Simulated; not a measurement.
# Fitting and testing ρ(T) of CaP2Rh2 (I4/mmm)

Aim: condense the phonon-limited resistivity of CaP2Rh2 (I4/mmm) into a transport Debye temperature and an amplitude, and test the fit on a temperature held back.

The resistivities were computed with an electronic-structure code (DFT PBEsol, scalar-relativistic, plane waves, PAW) from the linearised Boltzmann equation with harmonic phonons, on q 4×4×4, k 12×12×12, scattering 20×20×20; the fit below is done by hand on them.

## 1. What is given

The structure is tetragonal, space group I4/mmm (No. 139). Conventional cell: a = 3.979 Å, b = 3.979 Å, c = 9.651 Å, α = 90.00°, β = 90.00°, γ = 90.00°. Ca on site a has 8 P at 3.03 Å and 8 Rh at 3.13 Å as nearest neighbours. P on site e is surrounded by 1 P at 2.23 Å and 4 Rh at 2.37 Å and 4 Ca at 3.03 Å. Rh on site d is surrounded by 4 P at 2.37 Å and 4 Rh at 2.81 Å and 4 Ca at 3.13 Å.

This is the relaxed cell of the run, from steps not shown here.

The mean resistivity of the three axes from 50 to 800 K, with one row held back; the colder rows stay outside the fit and test it at the end:

```
T (K)  ρ (μΩ cm)
   50      1.935
   80      7.074
  100      11.69
  150      25.22
  200      39.25
  273      58.50
  300          ?
  400      87.46
  500      106.7
  600      123.6
  800      152.6
```

The resistivity is not converged: the component that moves most changes by 15 % between the two finest meshes at 300 K.

## 2. Model and fit

Bloch and Grüneisen's form is ρ(T) = A (T/Θ)⁵ J₅(Θ/T), with J₅(z) the integral of x⁵/((eˣ − 1)(1 − e⁻ˣ)) from 0 to z. It goes as T⁵ far below Θ and as A T/(4Θ) far above. For a trial Θ the best A is the geometric mean of ρ/[(T/Θ)⁵ J₅] over the rows, and the scatter of that ratio measures the fit:

```
Θ (K)  A (μΩ cm)  scatter (%)
  198      136.6         30.7
  264      201.7         16.9
  296      239.0         10.2
  330      283.5          6.0
  364      333.6         10.1
  412      415.1         20.8
  496      593.3         40.3
```

The scatter is least at Θ = 330 K, with A = 283.5 μΩ cm (6.0 % r.m.s.).

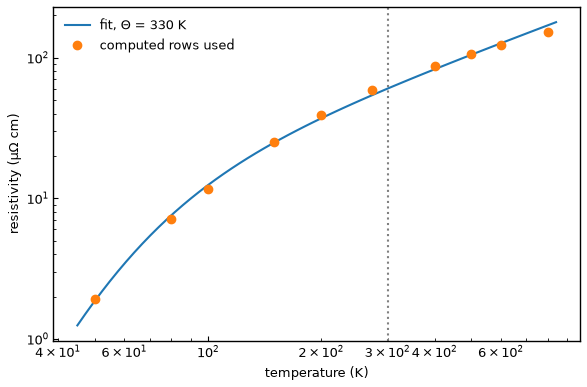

The fit through the rows used; the dotted line marks the temperature held back.

## 3. Prediction and check

At T = 300 K, Θ/T = 1.100, J₅ = 0.3425 and (T/Θ)⁵ = 0.6209, so the fit gives 60.29 μΩ cm. The computed value is 65.13 μΩ cm: the fit is off by -7.42 %. Outside its range, at 20 K, it gives 0.0288 against 0.0365 μΩ cm computed, 0.79 times that; at that temperature the run's own test moves by 18 % between meshes in the component that moves most. Among the rows used, the largest miss is +11.5 %, at 800 K.

## 4. What the two numbers mean

Θ = 330 K is 1.19 times ħω_log/k_B (278 K) and 0.53 of the highest phonon frequency (617 K). The high-temperature slope of the fit, A/(4Θ), is 0.215 μΩ cm/K. The same slope from the run's transport coupling and plasma energy, 2π k_B λ_tr/(ħ ε₀ ω_p²) with λ_tr = 0.505, 0.505, 0.487 (xx, yy, zz) and ħω_p = 2.51, 2.51, 4.12 (xx, yy, zz) eV, is 0.253 μΩ cm/K in the mean of the axes, +17.7 % from it. For comparison, the computed rows rise by 0.145 μΩ cm/K between the two hottest.

## 5. Summary of results

| Property | Result |
| --- | --- |
| Θ | 330 K |
| A | 283.5 μΩ cm |
| scatter of the fit | 6.0 % |
| held-back row at 300 K, fit against computed | 60.29 against 65.13 μΩ cm |

Two numbers, Θ = 330 K and A = 284 μΩ cm, hold the computed ρ(T) from 50 to 800 K within 5.97 % r.m.s. and predict the held-back row within 7.42 %. At 20 K, outside the rows fitted, it gives 0.79 times the computed value. The misses are not random: the largest is +11.5 %, at 800 K. By the run's own test the resistivity at 300 K moves by 15 % between its two finest scattering meshes, in the component that moves most. The mean hides an anisotropy: at 300 K the components are 83.1, 83.1, 29.2 (xx, yy, zz) μΩ cm. The fit describes the calculation: impurities, thermal expansion, changes of phase and anharmonicity are in neither.

Measured cost: 4.1 min on 1 × NVIDIA GB200 (shared by up to 2 runs) with 16 threads of Arm Neoverse V2, shared host (DFPT phonons and electron-phonon coupling, PBEsol, CaP2Rh2, 5 atoms, k-mesh 12×12×12, cutoff 420 eV, q-mesh 4×4×4, dense mesh 20×20×20).

[Logs are printed without paths, hosts, clocks, repeated set-up lines and the standing remarks that a program may print on its own settings, such as how far it seeks lower states.]

[Hosts, paths, dates, database ids (printed as entryN), source tags and the programs' standing remarks are cut or masked in the printed files.]
